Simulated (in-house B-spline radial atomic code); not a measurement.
Level of theory: scalar-relativistic (spin-free one-electron X2C) M06-2X, spin-polarised, spherical fractional occupations, Fermi nucleus, basis-set limit. Computed with an in-house B-spline radial code. The occupation of the 5d shell is varied from Re³⁺ ([Xe] 4f14 5d4 (high spin)) to Re with charge +2.02 ([Xe] 4f14 5d4.98 (5d: 4.98 up, 0 down)), with spherical fractional occupations. Wanted, and plotted below: the total energy less the straight line between the end points, and the eigenvalue of 5d↑.

The curve is convex (below the straight line), with the largest deviation among the points computed, −1.27 eV, at 0.5. The eigenvalue, which is the slope of the energy (Janak's theorem), moves from −36.2 eV at 0 to −25.8 eV at 0.98. Convexity is the mark of the delocalisation error, which puts fractional charges too low; for p, d and f shells the spherical spreading of the fraction adds to it. One end point is itself fractional, so the deviation from the line between whole numbers would be larger. Exact exchange at spherical fractional occupations leaves self-interaction in partly filled shells, which adds to the curvature.

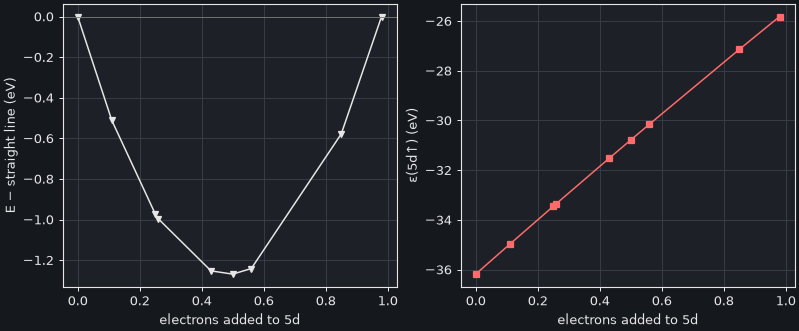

Time and hardware: 9 timed runs behind this needed 0.8 to 2.4 s of wall time each (median 2.1 s), on one thread (processor not recorded).
